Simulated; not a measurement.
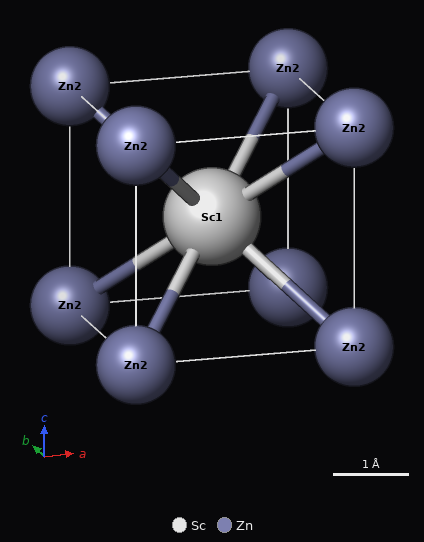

**Figure 1.** The structure as given in the input (ball-and-stick view of the cell of the calculation, seen slightly off an axis; atoms are numbered from 1 in the order of the input). An atom can appear more than once, as a periodic image. Near neighbours in the periodic cell (some may lie outside the picture): Sc has 8 Zn at 2.64 Å; Zn has 8 Sc at 2.64 Å.

## Geometry relaxation of ScZn (part 1 of 2)

- system: ScZn (Pm-3m, 2 atoms in the cell)
- method: DFT PBEsol, scalar-relativistic, plane waves, PAW, no spin polarisation

The structure was made by swapping elements on the sites of another compound; it need not be a known phase. It belongs to a series of runs on one base structure; here: Co -> Zn on all its sites, cell and atoms relaxed. Figures and captions count atoms from 1; the log counts them from 0 in places.

**Input file**
```yaml
crystal:
  lattice:
    - [3.043273899, 0.0, 0.0]
    - [0.0, 3.043273899, 0.0]
    - [0.0, 0.0, 3.043273899]
  atoms:
    - { symbol: Sc, position: [0.5, 0.5, 0.5] }
    - { symbol: Zn, position: [0.0, 0.0, 0.0] }
basis:
  ecutwfc: 420
kpoints:
  mp_grid: { grid: [6, 6, 6] }
hamiltonian:
  xc: pbesol
scf:
  occupations: { method: gaussian, width: 0.1 }
output:
  forces: true
  stress: true
  eigenvalues: true
relax:
  adjacent_minimum: "off"
  f_tol: 0.05
  max_steps: 60
  cell: { stress_tol: 0.5 }
```

Machine: 1 thread of Arm Neoverse V2, 24 GiB of memory available, shared host.

Launched with:
```bash
dft run input.yaml --threads 1 --pin off --max-ram 2560MiB --backend cpu --events-out ev --progress --plain --runs-dir out
```

**Log**
```
Engine: dft, aarch64-unknown-linux-gnu
Pseudopotentials: kind: paw
Pseudopotential: Sc, paw, valence charge 11, recommended cutoff 420 eV (normal), Sc.paw
Pseudopotential: Zn, paw, valence charge 12, recommended cutoff 420 eV (normal), Zn.paw
Functional definition: PBEsol
  exchange = pbesol_x
  correlation = pbesol_c
Crystal: 2 atoms, lattice volume = 28.185 Å³
Basis set: ecut = 420 eV, 515 PW (Γ), exchange–correlation on 48×48×48 points (8 copies of the dense FFT grid, shifted against one another)
Bands: 16, of which v1, the nominal top of the filled ones, is band 12 counted from 1 (11 counted from 0)
Symmetry: 48 space group operations
Space group: Pm-3m (ITA 221), of the structure as read, at distance tolerance 3.0e-5 Å
k-points: 20 of 216
Non-local potential: Sc, projectors of the file, l = 0: 3, l = 1: 2, l = 2: 3, l = 3: 1
Non-local potential: Zn, projectors of the file, l = 0: 2, l = 1: 2, l = 2: 3, l = 3: 1
PAW form: soft (Blöchl's): semilocal exchange-correlation on the pseudo side does not see the compensation charge
PAW frozen core: Sc, regenerated for the run's functional, and the local potential with it (the file was generated under x = pbe(κ = 0.804, μ = 0.2195149727645171), c = pbe(β = 0.06672455060314922))
PAW frozen core: Zn, regenerated for the run's functional, and the local potential with it (the file was generated under x = pbe(κ = 0.804, μ = 0.2195149727645171), c = pbe(β = 0.06672455060314922))
PAW one-centre angular grid: Sc, 590 points (default); XC on 64 Gauss nodes
PAW one-centre angular grid: Zn, 590 points (default); XC on 64 Gauss nodes
Initial density: superposition of atomic densities (neutral atoms: chi_scale 0, normalization atom), corrected by the library's trained network
Initial wavefunctions: pseudopotential atomic-orbital guess
Functional: x = pbesol(κ = 0.804, μ = 0.12345679012345678), c = pbesol(β = 0.046)
SCF iter   1: F=—  HF=-5392.406937 eV  |F-HF|=—  |Δ(HF+E_count)|=         —  Δρ=5.35e-3  dr2=7.19e-3  ethr=1.77e-3  ⟨swp⟩=4.8  Hψ=1463  notcnv=0
preconditioner: auto → none  [metal: Δε(μ)=0.021 eV  Ē_g=15.146 eV  σ=0.100 eV  W_gap=0.12  n_scr=6 (ndim 8)  ℏωp=32.1 eV  f_vac=0.000  D(μ)=2.23/eV (n_scr^D=26)  sad-step TF]
SCF iter   2: F=—  HF=-5392.404433 eV  |F-HF|=—  |Δ(HF+E_count)|=   2.50e-3  Δρ=2.56e-3  dr2=1.24e-3  ethr=3.13e-5  ⟨swp⟩=1.8  Hψ=515  notcnv=0  defer=1
SCF iter   3: F=—  HF=-5392.404238 eV  |F-HF|=—  |Δ(HF+E_count)|=   1.95e-4  Δρ=1.11e-3  dr2=2.05e-4  ethr=5.39e-6  ⟨swp⟩=2.3  Hψ=533  notcnv=0  defer=1
SCF iter   4: F=—  HF=-5392.404171 eV  |F-HF|=—  |Δ(HF+E_count)|=   6.71e-5  Δρ=6.58e-4  dr2=6.03e-5  ethr=8.93e-7  ⟨swp⟩=2.0  Hψ=464  notcnv=0  defer=1
SCF iter   5: F=—  HF=-5392.404171 eV  |F-HF|=—  |Δ(HF+E_count)|=   3.87e-7  Δρ=2.75e-4  dr2=9.50e-6  ethr=2.62e-7  ⟨swp⟩=2.1  Hψ=425  notcnv=0  defer=1
SCF iter   6: F=—  HF=-5392.404170 eV  |F-HF|=—  |Δ(HF+E_count)|=   1.07e-6  Δρ=6.34e-5  dr2=5.74e-7  ethr=4.13e-8  ⟨swp⟩=2.0  Hψ=421  notcnv=0  defer=1
SCF iter   7: F=-5392.404169 eV  HF=-5392.404169 eV  |F-HF|=3.61e-9  |Δ(HF+E_count)|=   9.01e-8  Δρ=5.89e-6  dr2=3.89e-9  ethr=4.35e-10  ⟨swp⟩=5.2  Hψ=1416  notcnv=0
SCF 1 converged in 7 iterations: F = -5392.404169 eV  dr2 = 3.89e-9
  greatest PAW one-centre occupation: 0.998 electrons in one spin orbital (limit 2), on the Sc atom at site 0 (counted from 0), in its partial waves of l = 0
relax step   1: F+E_penalty+E_count = -5392.40416946 eV  Δ(F+E_penalty+E_count) = +0.000e0 eV  max|allowed force component| = 6.787e-30 eV/Å  Δτ_max = 0.0000 Å  P = +33.561 GPa  Ω = 28.185 Å³  (7 SCF iters, dr2 threshold 1.00e-7 eV, accepted)
Crystal: 2 atoms, lattice volume = 32.512 Å³
Basis set: ecut = 420 eV, 619 PW (Γ), exchange–correlation on 48×48×48 points (8 copies of the dense FFT grid, shifted against one another)
Initial density: handed on by an earlier stage of this run
Initial wavefunctions: those handed on with the density
iter 1 solved again at ethr=7.25e-4 eV; its pass at ethr=3.10e-3 eV (dr2=1.67e-1 eV) is discarded
SCF iter   1: F=—  HF=-5393.013875 eV  |F-HF|=—  |Δ(HF+E_count)|=         —  Δρ=2.35e-2  dr2=1.69e-1  ethr=7.25e-4  ⟨swp⟩=1.0  Hψ=2133  notcnv=0
preconditioner: auto → none  [metal: Δε(μ)=0.038 eV  Ē_g=14.927 eV  σ=0.100 eV  W_gap=0.21  n_scr=6 (ndim 8)  ℏωp=29.8 eV  f_vac=0.000  D(μ)=2.45/eV (n_scr^D=26)]
SCF iter   2: F=—  HF=-5392.997080 eV  |F-HF|=—  |Δ(HF+E_count)|=   1.68e-2  Δρ=1.81e-2  dr2=8.81e-2  ethr=7.25e-4  ⟨swp⟩=3.0  Hψ=618  notcnv=0
SCF iter   3: F=—  HF=-5392.963475 eV  |F-HF|=—  |Δ(HF+E_count)|=   3.36e-2  Δρ=2.73e-3  dr2=2.27e-3  ethr=3.83e-4  ⟨swp⟩=2.0  Hψ=718  notcnv=0
SCF iter   4: F=—  HF=-5392.962387 eV  |F-HF|=—  |Δ(HF+E_count)|=   1.09e-3  Δρ=1.07e-3  dr2=2.20e-4  ethr=9.87e-6  ⟨swp⟩=2.7  Hψ=574  notcnv=0
SCF iter   5: F=—  HF=-5392.962365 eV  |F-HF|=—  |Δ(HF+E_count)|=   2.18e-5  Δρ=2.68e-4  dr2=9.09e-6  ethr=9.55e-7  ⟨swp⟩=2.0  Hψ=450  notcnv=0
SCF iter   6: F=—  HF=-5392.962390 eV  |F-HF|=—  |Δ(HF+E_count)|=   2.47e-5  Δρ=5.57e-5  dr2=1.06e-6  ethr=3.95e-8  ⟨swp⟩=2.0  Hψ=475  notcnv=0
SCF iter   7: F=-5392.962389 eV  HF=-5392.962389 eV  |F-HF|=1.60e-9  |Δ(HF+E_count)|=   3.29e-7  Δρ=3.98e-6  dr2=4.79e-9  ethr=8.70e-10  ⟨swp⟩=5.8  Hψ=1504  notcnv=0
SCF 2 converged in 7 iterations: F = -5392.962389 eV  dr2 = 4.79e-9
relax step   2: F+E_penalty+E_count = -5392.96238918 eV  Δ(F+E_penalty+E_count) = -5.582e-1 eV  max|allowed force component| = 1.065e-29 eV/Å  Δτ_max = 0.0000 Å  P = +10.366 GPa  Ω = 32.512 Å³  energy of the carried Pulay correction = -1.692e-3 eV  (7 SCF iters, dr2 threshold 2.00e-7 eV, accepted)
Crystal: 2 atoms, lattice volume = 34.900 Å³
Basis set: ecut = 420 eV, 691 PW (Γ), exchange–correlation on 48×48×48 points (8 copies of the dense FFT grid, shifted against one another)
iter 1 solved again at ethr=1.40e-4 eV; its pass at ethr=3.10e-3 eV (dr2=3.22e-2 eV) is discarded
SCF iter   1: F=—  HF=-5393.064498 eV  |F-HF|=—  |Δ(HF+E_count)|=         —  Δρ=1.04e-2  dr2=3.36e-2  ethr=1.40e-4  ⟨swp⟩=1.6  Hψ=2066  notcnv=0
preconditioner: auto → none  [metal: Δε(μ)=0.035 eV  Ē_g=14.492 eV  σ=0.100 eV  W_gap=0.19  n_scr=6 (ndim 8)  ℏωp=28.8 eV  f_vac=0.000  D(μ)=2.47/eV (n_scr^D=26)]
SCF iter   2: F=—  HF=-5393.055822 eV  |F-HF|=—  |Δ(HF+E_count)|=   8.68e-3  Δρ=2.35e-3  dr2=7.33e-4  ethr=1.40e-4  ⟨swp⟩=2.0  Hψ=531  notcnv=0
SCF iter   3: F=—  HF=-5393.054527 eV  |F-HF|=—  |Δ(HF+E_count)|=   1.30e-3  Δρ=1.08e-3  dr2=3.67e-4  ethr=3.19e-6  ⟨swp⟩=2.9  Hψ=723  notcnv=0
SCF iter   4: F=—  HF=-5393.054382 eV  |F-HF|=—  |Δ(HF+E_count)|=   1.45e-4  Δρ=1.91e-4  dr2=1.18e-5  ethr=1.60e-6  ⟨swp⟩=2.0  Hψ=421  notcnv=0
SCF iter   5: F=—  HF=-5393.054374 eV  |F-HF|=—  |Δ(HF+E_count)|=   7.58e-6  Δρ=3.67e-5  dr2=2.98e-7  ethr=5.11e-8  ⟨swp⟩=2.1  Hψ=491  notcnv=0
SCF iter   6: F=-5393.054375 eV  HF=-5393.054375 eV  |F-HF|=2.72e-8  |Δ(HF+E_count)|=   5.62e-7  Δρ=8.33e-6  dr2=3.97e-8  ethr=8.70e-10  ⟨swp⟩=5.8  Hψ=1506  notcnv=0
SCF 3 converged in 6 iterations: F = -5393.054375 eV  dr2 = 3.97e-8
relax step   3: F+E_penalty+E_count = -5393.05437494 eV  Δ(F+E_penalty+E_count) = -9.199e-2 eV  max|allowed force component| = 3.690e-30 eV/Å  Δτ_max = 0.0000 Å  P = +2.506 GPa  Ω = 34.900 Å³  energy of the carried Pulay correction = -2.527e-3 eV  (6 SCF iters, dr2 threshold 2.00e-7 eV, accepted)
Crystal: 2 atoms, lattice volume = 35.737 Å³
Basis set: ecut = 420 eV, 739 PW (Γ), exchange–correlation on 48×48×48 points (8 copies of the dense FFT grid, shifted against one another)
iter 1 solved again at ethr=1.35e-5 eV; its pass at ethr=3.10e-3 eV (dr2=3.11e-3 eV) is discarded
SCF iter   1: F=—  HF=-5393.062279 eV  |F-HF|=—  |Δ(HF+E_count)|=         —  Δρ=3.28e-3  dr2=3.32e-3  ethr=1.35e-5  ⟨swp⟩=2.0  Hψ=2035  notcnv=0
preconditioner: auto → none  [metal: Δε(μ)=0.035 eV  Ē_g=14.310 eV  σ=0.100 eV  W_gap=0.20  n_scr=6 (ndim 8)  ℏωp=28.5 eV  f_vac=0.000  D(μ)=2.50/eV (n_scr^D=26)]
SCF iter   2: F=—  HF=-5393.061432 eV  |F-HF|=—  |Δ(HF+E_count)|=   8.47e-4  Δρ=6.55e-4  dr2=5.58e-5  ethr=1.35e-5  ⟨swp⟩=2.0  Hψ=461  notcnv=0
SCF iter   3: F=—  HF=-5393.061313 eV  |F-HF|=—  |Δ(HF+E_count)|=   1.19e-4  Δρ=3.53e-4  dr2=3.74e-5  ethr=2.43e-7  ⟨swp⟩=3.0  Hψ=564  notcnv=0
SCF iter   4: F=—  HF=-5393.061281 eV  |F-HF|=—  |Δ(HF+E_count)|=   3.28e-5  Δρ=7.33e-5  dr2=1.81e-6  ethr=1.63e-7  ⟨swp⟩=2.0  Hψ=408  notcnv=0
iter 5 did not close the SCF: its close was put off for the readings that it lacked (scf_convergence_deferred on its scf_iter line)
SCF iter   5: F=-5393.061280 eV  HF=-5393.061280 eV  |F-HF|=2.80e-8  |Δ(HF+E_count)|=   4.52e-7  Δρ=1.08e-5  dr2=2.45e-8  ethr=7.85e-9  ⟨swp⟩=2.0  Hψ=470  notcnv=0
SCF iter   6: F=-5393.061280 eV  HF=-5393.061280 eV  |F-HF|=2.80e-9  |Δ(HF+E_count)|=   4.08e-8  Δρ=2.40e-6  dr2=3.75e-9  ethr=1.06e-10  ⟨swp⟩=2.9  Hψ=1262  notcnv=0
SCF 4 converged in 6 iterations: F = -5393.061280 eV  dr2 = 3.75e-9
relax step   4: F+E_penalty+E_count = -5393.06128023 eV  Δ(F+E_penalty+E_count) = -6.905e-3 eV  max|allowed force component| = 8.086e-30 eV/Å  Δτ_max = 0.0000 Å  P = +0.285 GPa  Ω = 35.737 Å³  energy of the carried Pulay correction = -2.805e-3 eV  (6 SCF iters, dr2 threshold 2.00e-7 eV, accepted)
Initial wavefunctions: pseudopotential atomic-orbital guess (no wavefunctions were taken with the density)
iter 1 solved again at ethr=1.71e-7 eV; its pass at ethr=3.10e-3 eV (dr2=3.94e-5 eV) is discarded
SCF iter   1: F=—  HF=-5393.065489 eV  |F-HF|=—  |Δ(HF+E_count)|=         —  Δρ=1.89e-3  dr2=3.13e-5  ethr=1.71e-7  ⟨swp⟩=2.9  Hψ=2212  notcnv=0
preconditioner: auto → none  [metal: Δε(μ)=0.036 eV  Ē_g=14.260 eV  σ=0.100 eV  W_gap=0.20  n_scr=6 (ndim 8)  ℏωp=28.5 eV  f_vac=0.000  D(μ)=2.53/eV (n_scr^D=26)]
SCF iter   2: F=—  HF=-5393.066152 eV  |F-HF|=—  |Δ(HF+E_count)|=   6.63e-4  Δρ=9.69e-4  dr2=1.60e-5  ethr=1.36e-7  ⟨swp⟩=2.0  Hψ=435  notcnv=0
SCF iter   3: F=—  HF=-5393.066318 eV  |F-HF|=—  |Δ(HF+E_count)|=   1.66e-4  Δρ=3.79e-4  dr2=1.49e-6  ethr=6.95e-8  ⟨swp⟩=2.0  Hψ=421  notcnv=0
SCF iter   4: F=—  HF=-5393.066350 eV  |F-HF|=—  |Δ(HF+E_count)|=   3.19e-5  Δρ=7.40e-6  dr2=2.83e-9  ethr=6.50e-9  ⟨swp⟩=2.0  Hψ=425  notcnv=0
iter 5 did not close the SCF: its close was put off for the readings that it lacked (scf_convergence_deferred on its scf_iter line)
SCF iter   5: F=-5393.066350 eV  HF=-5393.066350 eV  |F-HF|=1.32e-10  |Δ(HF+E_count)|=   1.10e-8  Δρ=9.97e-7  dr2=9.89e-11  ethr=1.23e-11  ⟨swp⟩=2.2  Hψ=520  notcnv=0
SCF iter   6: F=-5393.066350 eV  HF=-5393.066350 eV  |F-HF|=9.09e-13  |Δ(HF+E_count)|=  1.54e-10  Δρ=1.83e-7  dr2=6.86e-12  ethr=1.00e-12  ⟨swp⟩=2.1  Hψ=934  notcnv=0
SCF 5 converged in 6 iterations: F = -5393.066350 eV  dr2 = 6.86e-12
relax step   5: F+E_penalty+E_count = -5393.06634977 eV  Δ(F+E_penalty+E_count) = -5.070e-3 eV  max|allowed force component| = 1.246e-29 eV/Å  Δτ_max = 0.0000 Å  P = +0.516 GPa  Ω = 35.737 Å³  stress off target by 5.16e-1 GPa  SCF on the basis re-selected at this cell (its energy is not comparable with the rows above)  (6 SCF iters)
basis re-selected at this cell: Δ(F+E_penalty+E_count) = -5.070e-3 eV, ΔP = +0.231 GPa vs the last step (what re-selecting the basis moved, of the pressure what is left beyond the Pulay correction that the steps carried, after the strain that the cell walked since its last selection, with what the two solves' SCF thresholds leave and, on support functions, any second-order correction that the steps lacked; it is no measure of the basis error at this ecutwfc). This SCF's stress stands 5.16e-1 GPa from its target on what of the cell is left free (relax.cell.stress_tol is 5.00e-1 GPa) and its largest allowed force component is 1.25e-29 eV/Å (relax.f_tol is 5.00e-2 eV/Å): not within both, so this SCF does not close the relaxation
Crystal: 2 atoms, lattice volume = 35.942 Å³
iter 1 solved again at ethr=9.72e-7 eV; its pass at ethr=3.10e-3 eV (dr2=2.24e-4 eV) is discarded
```

Cost: the PBEsol cell relaxation behind this (2 atoms in its input) took 6.4 s (wall time) on one thread of Arm Neoverse V2. The machine was shared, and the program was a development build.
